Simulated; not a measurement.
**Magnetic state of Mn2As from several starts**

A self-consistent run ends on one state, which hangs on the start. Several orders of Mn2As are therefore started and their energies compared.

Program: an electronic-structure code. Level of theory: PBEsol; plane-wave spin-polarised DFT, collinear, default PAW files, self-consistent single point. Results are calculated unless marked as measured.

In doubt: warnings of the run leave room for a lower electronic state (steps 2, 3), so energies may not be the lowest and differences between runs may mislead.

### Step 1. The structure

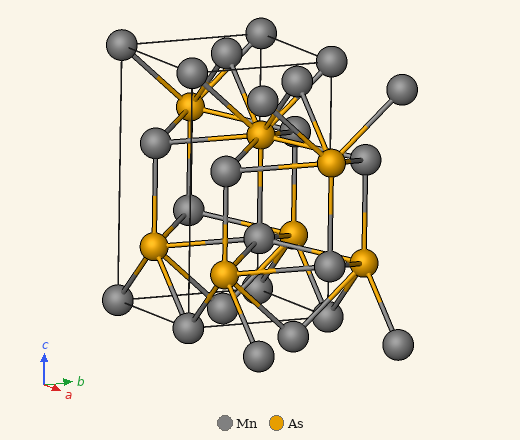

The starting structure, seen slightly off an axis (manganese grey, arsenic orange). 2×1×1 cells are drawn. Some periodic images of atoms are drawn too.

### Step 2. Run 1 (ferro ++++)

A self-consistent run from these starting moments shows which magnetic state they lead to.

All moments start parallel, the simplest order.

Contents of input.yaml:

```yaml
crystal:
  lattice:
    - [3.769, 0.0, 0.0]
    - [0.0, 3.769, 0.0]
    - [0.0, 0.0, 6.278]
  atoms:
    - { symbol: Mn, position: [0.0, 0.0, 0.0], spin: 3.5 }
    - { symbol: Mn, position: [0.5, 0.5, 0.0], spin: 3.5 }
    - { symbol: Mn, position: [0.5, 0.0, 0.67], spin: 3.5 }
    - { symbol: Mn, position: [0.0, 0.5, 0.33], spin: 3.5 }
    - { symbol: As, position: [0.5, 0.0, 0.265] }
    - { symbol: As, position: [0.0, 0.5, 0.735] }
magnetization:
  spin_polarized: true
kpoints:
  mp_grid: { grid: [12, 12, 8] }
hamiltonian:
  xc: pbesol
scf:
  occupations: { method: fermi_dirac, width: 0.1 }
checkpoint:
  write: ground.run
  compress: false
  write_wavefunctions: false
  write_every: 100000
```

Started as:

```
dft run input.yaml --threads 4 --pin off --max-ram 8192MiB --backend cpu --events-out ev --progress --plain --runs-dir out
```

Numbers of over 12 decimals in the logs are rounded to 6 here.

Output:

```text
Engine: dft, aarch64-unknown-linux-gnu
Pseudopotentials: kind: paw
Pseudopotential: Mn, paw, valence charge 15, recommended cutoff 420 eV (normal), Mn.paw
Pseudopotential: As, paw, valence charge 15, recommended cutoff 420 eV (normal), As.paw
Functional definition: PBEsol
  exchange = pbesol_x
  correlation = pbesol_c
Crystal: 6 atoms, lattice volume = 89.181 Å³
Basis set: ecut = 420 eV, 1733 PW (Γ)
Bands: 63, of which v1, the nominal top of the filled ones, is band 45 counted from 1 (44 counted from 0)
Symmetry: 16 space group operations
Space group: P4/nmm (ITA 129), of the structure as read, at distance tolerance 4.5e-5 Å
Magnetic group: BNS 129.411 (UNI 1071), of the structure as read, at distance tolerance 4.5e-5 Å
k-points: 140 of 1152
Non-local potential: Mn, projectors of the file, l = 0: 3, l = 1: 2, l = 2: 3, l = 3: 1
Non-local potential: As, projectors of the file, l = 0: 2, l = 1: 2, l = 2: 3, l = 3: 1
PAW form: soft (Blöchl's): semilocal exchange-correlation on the pseudo side does not see the compensation charge
PAW frozen core: Mn, regenerated for the run's functional, and the local potential with it (the file was generated under x = pbe(κ = 0.804, μ = 0.219515), c = pbe(β = 0.066725))
PAW frozen core: As, regenerated for the run's functional, and the local potential with it (the file was generated under x = pbe(κ = 0.804, μ = 0.219515), c = pbe(β = 0.066725))
PAW one-centre angular grid: Mn, 590 points (default); XC on 64 Gauss nodes
PAW one-centre angular grid: As, 590 points (default); XC on 64 Gauss nodes
Initial density: superposition of atomic densities (chi_scale 0.1, normalization cell, long waves kept (reshape's long-wave potential 0.05 eV rms))
Starting moments: Σ|m| = 14 μB on 4 of 6 sites
Initial wavefunctions: pseudopotential atomic-orbital guess
Functional: x = pbesol(κ = 0.804, μ = 0.123457), c = pbesol(β = 0.046)
SCF iter   1: F=—  HF=-25098.861921 eV  |F-HF|=—  |Δ(HF+E_count)|=         —  Δρ=7.49e-2 (↑6.12e-2 ↓7.49e-2)  dr2=8.21e0  dr2_m=3.12e0  M=11.048 μB ∫|m|=11.646 μB  β_m=0.30  ethr=3.10e-3  ⟨swp⟩=5.0  Hψ=54609  notcnv=0  defer=133
Mixer restart at iter 1: flushing history
preconditioner: auto → Kerker (q_TF=auto, 2.732 Å⁻¹)  [metal: Δε(μ)=0.006 eV  Ē_g=7.732 eV  σ=0.100 eV  W_gap=0.01  n_scr=36 (ndim 8)  ℏωp=24.2 eV  f_vac=0.000  D(μ)=5.55/eV (n_scr^D=50)]
spin=Collinear: Kerker preconditioning applied to the charge; magnetization (m = ρ↑ − ρ↓) channel mixes plain (no charge-response kernel on spin).
SCF iter   2: F=—  HF=-25100.327904 eV  |F-HF|=—  |Δ(HF+E_count)|=    1.47e0  Δρ=5.79e-2 (↑4.11e-2 ↓5.79e-2)  dr2=6.41e0  dr2_m=1.65e0  M=10.882 μB ∫|m|=11.515 μB  β_m=0.65  ethr=3.10e-3  ⟨swp⟩=2.0  Hψ=23587  notcnv=0  defer=1041
SCF iter   3: F=—  HF=-25101.585086 eV  |F-HF|=—  |Δ(HF+E_count)|=    1.26e0  Δρ=1.73e-2 (↑1.73e-2 ↓9.30e-3)  dr2=1.23e0  dr2_m=3.93e-2  M=10.563 μB ∫|m|=11.262 μB  β_m=0.63  ethr=3.10e-3  ⟨swp⟩=3.3  Hψ=28898  notcnv=0  defer=1041
SCF iter   4: F=—  HF=-25101.206717 eV  |F-HF|=—  |Δ(HF+E_count)|=   3.78e-1  Δρ=1.07e-2 (↑1.07e-2 ↓7.89e-3)  dr2=2.41e-1  dr2_m=4.12e-2  M=10.483 μB ∫|m|=11.166 μB  β_m=0.70  ethr=1.36e-3  ⟨swp⟩=2.9  Hψ=29159  notcnv=0  defer=1045
SCF iter   5: F=—  HF=-25101.362162 eV  |F-HF|=—  |Δ(HF+E_count)|=         —  Δρ=6.62e-3 (↑2.61e-3 ↓6.62e-3)  dr2=7.52e-2  dr2_m=4.35e-3  M=10.570 μB ∫|m|=11.228 μB  β_m=0.70  ethr=2.68e-4  ⟨swp⟩=2.0  Hψ=24679  notcnv=0  defer=1045
Mixer restart at iter 5: flushing history
SCF iter   6: F=—  HF=-25101.393412 eV  |F-HF|=—  |Δ(HF+E_count)|=   3.12e-2  Δρ=5.05e-3 (↑5.05e-3 ↓3.15e-3)  dr2=7.48e-3  dr2_m=1.16e-2  M=10.591 μB ∫|m|=11.258 μB  β_m=0.74  ethr=8.36e-5  ⟨swp⟩=2.1  Hψ=31721  notcnv=0  defer=1035
SCF iter   7: F=—  HF=-25101.388081 eV  |F-HF|=—  |Δ(HF+E_count)|=   5.33e-3  Δρ=2.52e-3 (↑1.65e-3 ↓2.52e-3)  dr2=2.06e-2  dr2_m=2.50e-4  M=10.593 μB ∫|m|=11.257 μB  β_m=0.74  ethr=8.31e-6  ⟨swp⟩=2.0  Hψ=35172  notcnv=0  defer=1034
SCF iter   8: F=—  HF=-25101.385851 eV  |F-HF|=—  |Δ(HF+E_count)|=   2.23e-3  Δρ=1.36e-3 (↑1.36e-3 ↓6.70e-4)  dr2=2.17e-3  dr2_m=1.21e-4  M=10.609 μB ∫|m|=11.281 μB  β_m=0.83  ethr=8.31e-6  ⟨swp⟩=2.0  Hψ=33418  notcnv=0  defer=1027
SCF iter   9: F=—  HF=-25101.386969 eV  |F-HF|=—  |Δ(HF+E_count)|=   1.12e-3  Δρ=6.63e-4 (↑6.63e-4 ↓5.06e-4)  dr2=1.16e-3  dr2_m=6.94e-6  M=10.605 μB ∫|m|=11.277 μB  β_m=0.80  ethr=2.41e-6  ⟨swp⟩=2.0  Hψ=26433  notcnv=0  defer=1024
SCF iter  10: F=—  HF=-25101.387113 eV  |F-HF|=—  |Δ(HF+E_count)|=   1.45e-4  Δρ=3.09e-4 (↑3.09e-4 ↓2.21e-4)  dr2=3.49e-4  dr2_m=2.84e-6  M=10.605 μB ∫|m|=11.276 μB  β_m=0.90  ethr=1.29e-6  ⟨swp⟩=2.0  Hψ=24273  notcnv=0  defer=1024
SCF iter  11: F=—  HF=-25101.387110 eV  |F-HF|=—  |Δ(HF+E_count)|=   3.43e-6  Δρ=6.93e-5 (↑5.00e-5 ↓6.93e-5)  dr2=1.00e-5  dr2_m=7.74e-7  M=10.604 μB ∫|m|=11.275 μB  β_m=0.83  ethr=3.88e-7  ⟨swp⟩=2.0  Hψ=19736  notcnv=0  defer=1024
SCF iter  12: F=—  HF=-25101.387108 eV  |F-HF|=—  |Δ(HF+E_count)|=   1.69e-6  Δρ=3.45e-5 (↑3.45e-5 ↓1.94e-5)  dr2=2.89e-6  dr2_m=6.88e-8  M=10.605 μB ∫|m|=11.276 μB  β_m=0.81  ethr=1.11e-8  ⟨swp⟩=2.2  Hψ=27122  notcnv=0  defer=1024
SCF iter  13: F=—  HF=-25101.387108 eV  |F-HF|=—  |Δ(HF+E_count)|=   1.43e-7  Δρ=2.31e-5 (↑2.31e-5 ↓1.05e-5)  dr2=9.71e-7  dr2_m=9.71e-8  M=10.604 μB ∫|m|=11.276 μB  β_m=0.84  ethr=3.21e-9  ⟨swp⟩=2.0  Hψ=28367  notcnv=0  defer=1024
SCF iter  14: F=—  HF=-25101.387108 eV  |F-HF|=—  |Δ(HF+E_count)|=   1.17e-7  Δρ=9.74e-6 (↑9.74e-6 ↓2.55e-6)  dr2=8.16e-8  dr2_m=1.26e-8  M=10.604 μB ∫|m|=11.276 μB  β_m=0.92  ethr=1.08e-9  ⟨swp⟩=1.4  Hψ=18374  notcnv=0  defer=1024
SCF iter  15: F=-25101.387108 eV  HF=-25101.387108 eV  |F-HF|=2.59e-8  |Δ(HF+E_count)|=   3.36e-9  Δρ=2.59e-6 (↑1.99e-6 ↓2.59e-6)  dr2=2.68e-8  dr2_m=1.12e-10  M=10.604 μB ∫|m|=11.276 μB  ethr=9.07e-11  ⟨swp⟩=1.0  Hψ=47128  notcnv=0
SCF 1 converged in 15 iterations: F = -25101.387108 eV  dr2 = 2.68e-8
  greatest PAW one-centre occupation: 1.002 electrons in one spin orbital (limit 2), on the Mn atom at site 3 (counted from 0), in its partial waves of l = 1
WARN: an SCF from antiferromagnetic starting moments (-3.50, -3.50, 3.50, 3.50, 0.00, 0.00 Bohr magnetons, atom by atom) was not made, by what the run has read of turns of its moments that order reads lower: the deck asks for what bars it, or types moments that do (magnetization.spin_polarized, in the input reference, names some of the keys), or the run goes by scf.lower_state_search: light, the default, which as a rule tries one only behind a close that has lost an order of both signs, or on which an open d or half-filled 4f shell of a PAW file has lost a moment that was set nearer to Hund's than to what is left; [rest of the remark cut]
SCF converged after 15 iterations
Magnetization: 10.6045 μB (50.3022 up, 39.6978 down)
Absolute magnetization: 11.2716 μB (∫|ρ↑−ρ↓|, with the PAW one-centre terms)
Spin contamination: 0.2200 ħ² per cell (⟨S²⟩ above its minimum at these occupations)
Per-site moments (μB) at R_I (Å): [(1.987733, 1.036938), (1.987733, 1.036938), (3.239536, 1.048818), (3.239536, 1.048818375), (-0.097896, 1.036938), (-0.097896, 1.036938)]
Free energy (F): -25101.387108 eV
Harris-Foulkes:  -25101.387108 eV  (|F-HF|=2.59e-8)
Internal energy: -25101.229371 eV  (E = F + TS)
E sigma→0 (E₀):  -25101.308240 eV
Entropy (-TS):   -0.157737 eV (-26.289 meV/atom)
Fermi energy:    15.111039 eV
--- Per-component energies (eV) ---
  E_band       = -1269.457661
  E_kinetic    = 1428.083009
  E_local      = -10709.415943  (includes V_loc(G=0)·N_el)
  E_nonlocal   = -347.214122
  E_hartree    = 4924.305165
  E_xc         = -606.892834
  E_vxc        = -736.475063  (∫ρ·V_xc dr)
  E_paw        = -8682.231807  (= ΣΔE_a)
  E_vpaw       = -753.044803  (= ΣTr[D̂ρ^β])
  E_aug_tail   = -0.000020  (compensation charges beyond the density's cutoff)
  E_ewald      = -11110.474279
  E_core_change = 2.611459  (= ΣΔE_core)
  E_smearing   = -0.157737  (= −TS)
  E_closure    = 0.000000  (closes the sum)
  Σ components = -25101.387108   (vs F -25101.387108, Δ=0.00e0)
```

Wall time 41 s (4 threads of Arm Neoverse V2, shared host); peak memory 1.2 GiB; 2.5 min of CPU time.

In the SCF lines HF is the Harris–Foulkes energy and dr2 the Hartree energy of the density residual, in eV; the loop may stop once dr2 is under the threshold and the program's other checks hold. Hψ counts applications of the Hamiltonian.

Site moment by atom:

| atom | site moment (μB) |
| --- | --- |
| Mn1 | 1.99 |
| Mn2 | 1.99 |
| Mn3 | 3.24 |
| Mn4 | 3.24 |
| As5 | -0.10 |
| As6 | -0.10 |

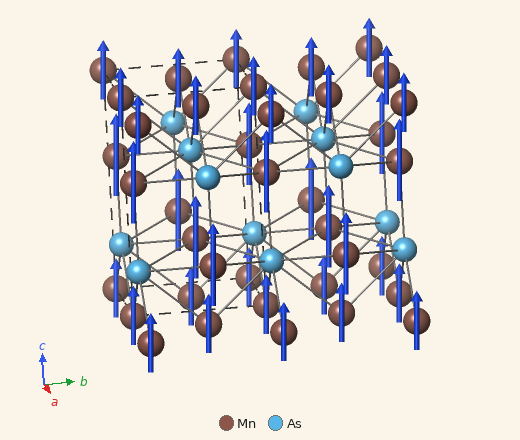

Site moment as arrows, the longest 3.24 μB. Up and down stand for the sign. Arrows give size and sign along the axis of quantisation, drawn up and down the page. 2×2×1 cells are drawn. Some periodic images of atoms are drawn too.

The run ends ferromagnetic, with moments up to 3.24 μB.

### Step 3. Start 2: antiferro +−+−

Now an order with opposed moments, at the same cutoff and smearing.

input.yaml, the sections that differ from step 2:

```yaml
crystal:
  lattice:
    - [3.769, 0.0, 0.0]
    - [0.0, 3.769, 0.0]
    - [0.0, 0.0, 6.278]
  atoms:
    - { symbol: Mn, position: [0.0, 0.0, 0.0], spin: 3.5 }
    - { symbol: Mn, position: [0.5, 0.5, 0.0], spin: -3.5 }
    - { symbol: Mn, position: [0.5, 0.0, 0.67], spin: 3.5 }
    - { symbol: Mn, position: [0.0, 0.5, 0.33], spin: -3.5 }
    - { symbol: As, position: [0.5, 0.0, 0.265] }
    - { symbol: As, position: [0.0, 0.5, 0.735] }
# magnetization, kpoints, hamiltonian, scf, checkpoint: as in step 2
```

Output:

```text
[...]
Crystal: 6 atoms, lattice volume = 89.181 Å³
Basis set: ecut = 420 eV, 1733 PW (Γ)
Bands: 63, of which v1, the nominal top of the filled ones, is band 45 counted from 1 (44 counted from 0)
Symmetry: 4 space group operations
[...]
k-points: 245 of 1152 (time reversal used)
[...]
Starting moments: Σ|m| = 14 μB on 4 of 6 sites
Starting magnetic order: antiferromagnet; an inversion exchanges its spin sublattices: spin-degenerate at every k-point
[...]
SCF iter   1: F=—  HF=-25099.138095 eV  |F-HF|=—  |Δ(HF+E_count)|=         —  Δρ=6.30e-2 (↑6.30e-2 ↓6.30e-2)  dr2=7.78e0  dr2_m=2.60e0  M=0.000 μB ∫|m|=12.191 μB  β_m=0.30  ethr=3.10e-3  ⟨swp⟩=4.6  Hψ=97798  notcnv=0  defer=554
[...]
SCF iter  16: F=-25101.466603 eV  HF=-25101.466603 eV  |F-HF|=1.20e-8  |Δ(HF+E_count)|=  3.60e-10  Δρ=1.77e-6 (↑1.73e-6 ↓1.77e-6)  dr2=1.24e-8  dr2_m=1.99e-10  M=-0.000 μB ∫|m|=11.850 μB  ethr=1.51e-11  ⟨swp⟩=1.0  Hψ=69448  notcnv=0
SCF 1 converged in 16 iterations: F = -25101.466603 eV  dr2 = 1.24e-8
[...]
SCF converged after 16 iterations
Magnetization: -0.0000 μB (45.0000 up, 45.0000 down)
Absolute magnetization: 11.8545 μB (∫|ρ↑−ρ↓|, with the PAW one-centre terms)
[...]
Per-site moments (μB) at R_I (Å): [(2.143791, 1.036938), (-2.143800, 1.036938), (3.320517, 1.048818), (-3.320519, 1.048818375), (-0.00753507, 1.036938), (0.0075363, 1.036938)]
Free energy (F): -25101.466603 eV
[...]
Internal energy: -25101.269591 eV  (E = F + TS)
E sigma→0 (E₀):  -25101.368097 eV
Entropy (-TS):   -0.197012 eV (-32.835 meV/atom)
Fermi energy:    15.251358 eV
[...]
```

The job ended after 2.2 min (4 threads; peak memory 1.9 GiB).

Site moment by atom:

| atom | site moment (μB) |
| --- | --- |
| Mn1 | 2.14 |
| Mn2 | -2.14 |
| Mn3 | 3.32 |
| Mn4 | -3.32 |
| As5 | -0.01 |
| As6 | 0.01 |

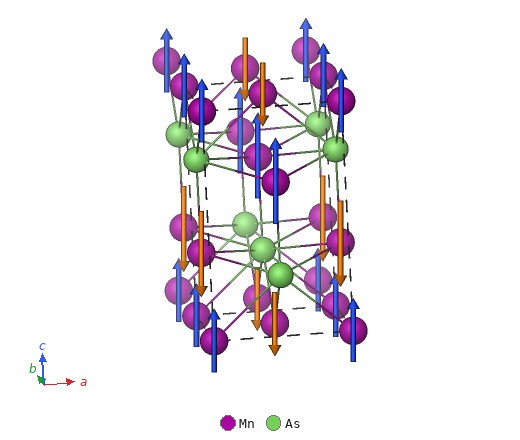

Site moment as arrows, the longest 3.32 μB. Up and down stand for the sign. Arrows give size and sign along the axis of quantisation, drawn up and down the page. The two directions have two colours. 1×2×1 cells are drawn. Some periodic images of atoms are drawn too.

The run ends antiferromagnetic, with moments up to 3.32 μB, 13.2 meV an atom below the first run in free energy.

### Step 4. Order 3, typed as antiferro ++−−

The density is converged from the given moments; the state reached depends on that start.

input.yaml, the sections that differ from step 3:

```yaml
crystal:
  lattice:
    - [3.769, 0.0, 0.0]
    - [0.0, 3.769, 0.0]
    - [0.0, 0.0, 6.278]
  atoms:
    - { symbol: Mn, position: [0.0, 0.0, 0.0], spin: 3.5 }
    - { symbol: Mn, position: [0.5, 0.5, 0.0], spin: 3.5 }
    - { symbol: Mn, position: [0.5, 0.0, 0.67], spin: -3.5 }
    - { symbol: Mn, position: [0.0, 0.5, 0.33], spin: -3.5 }
    - { symbol: As, position: [0.5, 0.0, 0.265] }
    - { symbol: As, position: [0.0, 0.5, 0.735] }
# magnetization, kpoints, hamiltonian, scf, checkpoint: as in step 3
```

Output:

```text
[...]
Crystal: 6 atoms, lattice volume = 89.181 Å³
Basis set: ecut = 420 eV, 1733 PW (Γ)
Bands: 63, of which v1, the nominal top of the filled ones, is band 45 counted from 1 (44 counted from 0)
Symmetry: 16 space group operations
[...]
k-points: 140 of 1152
[...]
Starting moments: Σ|m| = 14 μB on 4 of 6 sites
[...]
Per-site moments (μB) at R_I (Å): [(2.133496, 1.036938), (2.133496, 1.036938), (-3.408293, 1.048818), (-3.408293, 1.048818375), (-0.016373, 1.036938), (-0.016373, 1.036938)]
Free energy (F): -25101.755997 eV
[...]
Internal energy: -25101.625404 eV  (E = F + TS)
E sigma→0 (E₀):  -25101.690701 eV
Entropy (-TS):   -0.130593 eV (-21.766 meV/atom)
Fermi energy:    15.089926 eV
[...]
[key lines of the parts left out:]
SCF converged after 15 iterations
Magnetization: -2.7458 μB (43.6271 up, 46.3729 down)
```

The job ended after 48 s (4 threads; peak memory 1.2 GiB; 2.8 min of CPU time).

Site moment by atom:

```
atom  site moment (μB)
 Mn1              2.13
 Mn2              2.13
 Mn3             -3.41
 Mn4             -3.41
 As5             -0.02
 As6             -0.02
```

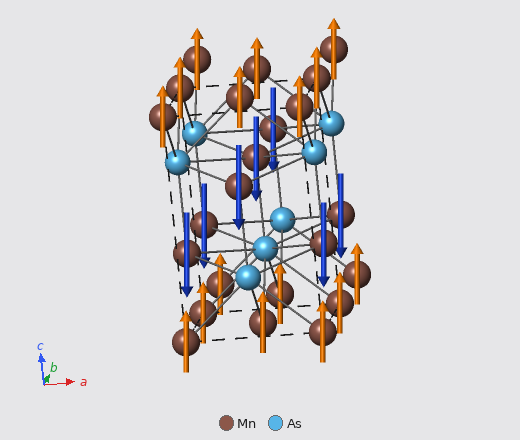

Site moment as arrows, the longest 3.41 μB. Up and down stand for the sign. Arrows give size and sign along the axis of quantisation, drawn up and down the page. The two directions have two colours. 1×2×1 cells are drawn. Some periodic images of atoms are drawn too.

The run ends ferrimagnetic, with moments up to 3.41 μB, 61.5 meV an atom below the first run in free energy.

(Continued in part 2 of 2.)

[Logs and program files are shortened in this print: banners, set-up blocks, solver, clock and traceback lines can be left out without a mark of their own.]

[Logs are printed without paths, hosts, clocks, repeated set-up lines and the standing remarks that a program may print on its own settings, such as how far it seeks lower states.]

[Hosts, paths, dates, database ids (printed as entryN), source tags and the programs' standing remarks are cut or masked in the printed files.]

[Where a cell is said to come from a database of computed structures, the database is the Materials Project.]
